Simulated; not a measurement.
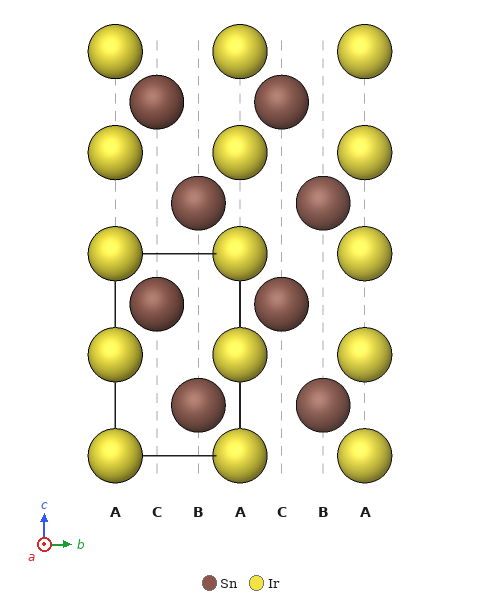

The picture looks along a close-packed row of the hexagonal mesh; c points upwards. The dashed lines mark the three columns A (0, 0), B (1/3, 2/3) and C (2/3, 1/3). The sequence starts with the first layer at or above the cell's origin.

The compound is SnIr (space group P6_3/mmc, No. 194), taken as a calculation's input that goes back to an entry of the Crystallography Open Database (an earlier step may have relaxed or displaced it).

Read off the stacking sequence over one period.

Answer. Ir(A) – Sn(B) – Ir(A) – Sn(C) (four layers in 5.66 Å).

The PBE single point behind this (4 atoms in its input) took 13 s of wall time on one thread (processor not recorded). The program was a development build.
